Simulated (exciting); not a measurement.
# Core excitons at the S K edge of SnS2 (Berndtite-2T), part 2 of 2

Wanted: the near-edge spectrum and the bound core excitons at the S K edge of SnS2 (Berndtite-2T).

exciting sodium; X-ray absorption, core-level Bethe-Salpeter equation, exchange and statically screened direct term, Tamm-Dancoff, all-electron LAPW+lo PBEsol.

So far. Step 6 (Exchange alone): Maxima (height): 1.1 eV (0.61), 5.0 eV (0.80), 8.7 eV (0.46), 17.4 eV (0.34) and 18.4 eV (0.36). The spectrum is that of the independent-particle run within 1 %. Step 7 (Direct term alone): Maxima (height): -0.3 eV (1.00), 3.3 eV (0.79), 7.9 eV (0.45) and 16.9 eV (0.28). The spectrum is that of the singlet run within 1 %.

The database entry behind the starting cell differs from later determinations by our own check (c about 0.5 % short), so it need not match the best structure at ambient conditions.

## 9. Coarser mesh

Changed against the first singlet run: k mesh from 5×5×2 to 3×3×1.

File input.xml:

```
<input>
  <title>SnS2</title>
  <structure speciespath="." autormt="false" epslat="1.0e-5">
    <crystal>
      <basevect>6.8767133663 0.0000000000 0.0000000000</basevect>
      <basevect>-3.4383566831 5.9554084698 0.0000000000</basevect>
      <basevect>0.0000000000 0.0000000000 11.0889128973</basevect>
    </crystal>
    <species speciesfile="Sn.xml" rmt="2.300">
      <atom coord="0.0000000000 0.0000000000 0.0000000000"/>
    </species>
    <species speciesfile="S.xml" rmt="2.300">
      <atom coord="0.6666666667 0.3333333333 0.7500000000"/>
      <atom coord="0.3333333333 0.6666666667 0.2500000000"/>
    </species>
  </structure>
  <groundstate do="skip" xctype="GGA_PBE_SOL" ngridk="5 5 2" rgkmax="7" gmaxvr="14" nempty="8" swidth="0.001" maxscl="100" epsengy="1e-5"/>
  <xs xstype="BSE" ngridk="3 3 1" ngridq="3 3 1" vkloff="0.097 0.273 0.493" rgkmax="7" nempty="29" gqmax="3" lmaxapwwf="5" lmaxemat="2" broad="0.01654" tevout="true">
    <energywindow intv="87.604 89.221" points="439"/>
    <screening screentype="full" nempty="50"/>
    <BSE xas="true" xasspecies="2" xasatom="1" xasedge="K" bsetype="singlet" nstlxas="1 25"/>
    <qpointset>
      <qpoint>0 0 0</qpoint>
    </qpointset>
    <plan>
      <doonly task="xsgeneigvec"/>
      <doonly task="writepmatxs"/>
      <doonly task="scrgeneigvec"/>
      <doonly task="scrwritepmat"/>
      <doonly task="screen"/>
      <doonly task="scrcoulint"/>
      <doonly task="exccoulint"/>
    </plan>
  </xs>
</input>
```

File input.xml for the last start (plan only):

```
  <plan>
    <doonly task="bse"/>
  </plan>
```

Launch:

```
$ OMP_NUM_THREADS=1 mpirun -n 2 exciting
$ OMP_NUM_THREADS=2 exciting
```

Numbers of over 12 decimals in the logs are rounded to 6 here.

The log of the run:

```text
| EXCITING SODIUM started for task xsgeneigvec ( 301)                          =
One-shot GS runs for BSE calculations
One-shot GS runs for k+qmt/2 grids
Info(xsgeneigvec): Generating eigenvectors for Q-point      1
Info(xsgeneigvec): Generation of eigenvectors finished
| EXCITING SODIUM started for task writepmatxs ( 320)                          =
Info(writepmatxs): Momentum matrix elements finished
| EXCITING SODIUM started for task scrgeneigvec ( 401)                         =
One-shot GS runs for BSE calculations
One-shot GS runs for k+qmt/2 grids
[...]
Info(setup_bse_block): Setting up RR part of hamiltonian
Info(setup_bse_block): Singlet spin state
Info(bse): Diagonalizing RR Hamiltonian (TDA)
Info(bse): Invoking Lapack routine ZHEEVR
       450 eigen solutions found in the interval:
         i1=       1 i2=     450
Info(bse): Writing excition energies and oscillator strengths to text file.
Info(makespectrum_dist): Making spectrum using formula for coupling with time reversed AR basis.
Info(makespectrum_dist): Using formalism for vanishing momentum transfer.
Info(writederived): Writing quantities derived from the macroscopic dielectric function.
Info(bselauncher): Spectrum finished for iqmt=  1
Info(bselauncher): All done for BSE type singlet
```

It took 2.4 min on 2 MPI ranks of Arm Neoverse V1, shared host.

Wall time by task: xsgeneigvec 3.6 s, writepmatxs 3.3 s, scrgeneigvec 1.9 s, scrwritepmat 2.2 s, screen 9.6 s, scrcoulint 10 s, exccoulint 1.8 min, bse 1.1 s.

These settings are cheaper. Against the singlet run the r.m.s. difference is 15 %. The highest maximum lies at 0.0 eV (0.97), against -0.3 eV (1.00). The first bright state moves from -0.49 to -0.66 eV. The lowest bare transition of this run lies at 0.14 eV, against 0.00. A coarse mesh samples few band energies, and it inflates the long-range part of the attraction.

| E (eV) | first run | this run |
| --- | --- | --- |
| -4.0 | 0.03 | 0.03 |
| -3.0 | 0.05 | 0.05 |
| -2.0 | 0.10 | 0.10 |
| -1.0 | 0.38 | 0.42 |
| 0.0 | 0.90 | 0.97 |
| 1.0 | 0.45 | 0.47 |
| 2.0 | 0.32 | 0.37 |
| 3.0 | 0.68 | 0.68 |
| 4.0 | 0.68 | 0.60 |
| 5.0 | 0.42 | 0.31 |
| 6.0 | 0.22 | 0.23 |
| 7.0 | 0.32 | 0.37 |
| 8.0 | 0.45 | 0.51 |
| 9.0 | 0.32 | 0.34 |
| 10.0 | 0.25 | 0.32 |
| 11.0 | 0.22 | 0.19 |
| 12.0 | 0.23 | 0.16 |
| 13.0 | 0.20 | 0.23 |
| 14.0 | 0.25 | 0.31 |
| 15.0 | 0.26 | 0.24 |
| 16.0 | 0.27 | 0.21 |
| 17.0 | 0.28 | 0.24 |
| 18.0 | 0.25 | 0.30 |
| 19.0 | 0.21 | 0.22 |

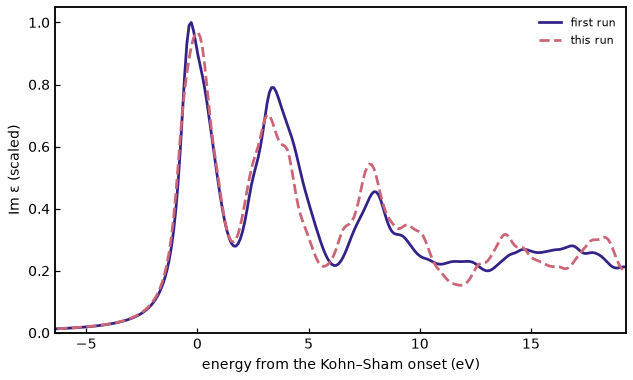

This run beside the first singlet run.

## 10. The levels of theory side by side

| level | curve passes 0.15 (eV) | highest maximum (eV) | its height |
| --- | --- | --- | --- |
| IP | -0.2 | 5.0 | 0.80 |
| RPA | -0.2 | 5.0 | 0.80 |
| direct only | -1.6 | -0.3 | 1.00 |
| singlet | -1.6 | -0.3 | 1.00 |

| E (eV) | IP | RPA | direct only | singlet |
| --- | --- | --- | --- | --- |
| -4.0 | 0.01 | 0.01 | 0.03 | 0.03 |
| -3.0 | 0.02 | 0.02 | 0.05 | 0.05 |
| -2.0 | 0.03 | 0.03 | 0.10 | 0.10 |
| -1.0 | 0.06 | 0.06 | 0.38 | 0.38 |
| 0.0 | 0.22 | 0.22 | 0.91 | 0.90 |
| 1.0 | 0.59 | 0.58 | 0.45 | 0.45 |
| 2.0 | 0.25 | 0.25 | 0.32 | 0.32 |
| 3.0 | 0.24 | 0.24 | 0.68 | 0.68 |
| 4.0 | 0.50 | 0.50 | 0.68 | 0.68 |
| 5.0 | 0.79 | 0.79 | 0.42 | 0.42 |
| 6.0 | 0.48 | 0.48 | 0.22 | 0.22 |
| 7.0 | 0.24 | 0.24 | 0.32 | 0.32 |
| 8.0 | 0.34 | 0.34 | 0.45 | 0.45 |
| 9.0 | 0.43 | 0.43 | 0.32 | 0.32 |
| 10.0 | 0.38 | 0.38 | 0.25 | 0.25 |
| 11.0 | 0.30 | 0.30 | 0.22 | 0.22 |
| 12.0 | 0.27 | 0.27 | 0.23 | 0.23 |
| 13.0 | 0.26 | 0.26 | 0.20 | 0.20 |
| 14.0 | 0.24 | 0.24 | 0.25 | 0.25 |
| 15.0 | 0.30 | 0.30 | 0.26 | 0.26 |
| 16.0 | 0.31 | 0.31 | 0.27 | 0.27 |
| 17.0 | 0.33 | 0.33 | 0.28 | 0.28 |
| 18.0 | 0.34 | 0.34 | 0.25 | 0.25 |
| 19.0 | 0.32 | 0.32 | 0.21 | 0.21 |

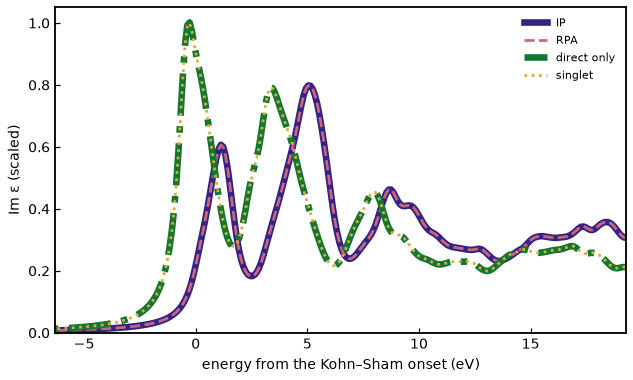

The spectrum at each level.

## 11. Results

* absorber and edge: S K, atom 2
* surroundings: nearest neighbours 3 Sn at 2.56 Å (site symmetry 3m)
* first bright state: -0.49 eV from the Kohn–Sham onset, on this mesh
* highest maximum: -0.3 eV
* cost of the BSE run: 14 min on 2 MPI ranks of Arm Neoverse V1, shared host; the last task ran on as many threads

What this shows: Is a core exciton bound? Undecided on this mesh: the first bright state (over 5 % of the brightest) lies at -0.49 eV from the Kohn–Sham onset. Exchange alone changes the independent-particle spectrum by 0.1 % r.m.s. Leaving exchange out of the full kernel changes the spectrum by 0.1 % r.m.s. Binding energies aren't converged on 50 k points, and fine structure above the first lines is partly noise of the mesh. Exchange and the short-range direct term aren't converged in the kernel cutoff. The zero comes from the shifted mesh, which comes near the band minimum without meeting it. The Kohn–Sham onset, 2396 eV, is no photon energy (tabulated edge of the element: 2472 eV): the scale needs a rigid shift. No quasiparticle correction widens the gap or stretches the bands. Vibrations and energy-dependent lifetimes are left out. The structure is a published determination, not relaxed.

[Banner, clock and machine lines of the logs are left out without a mark of their own.]

[Logs are printed without paths, hosts, clocks, repeated set-up lines and the standing remarks that a program may print on its own settings, such as how far it seeks lower states.]

[Hosts, paths, dates, database ids (printed as entryN), source tags and the programs' standing remarks are cut or masked in the printed files.]
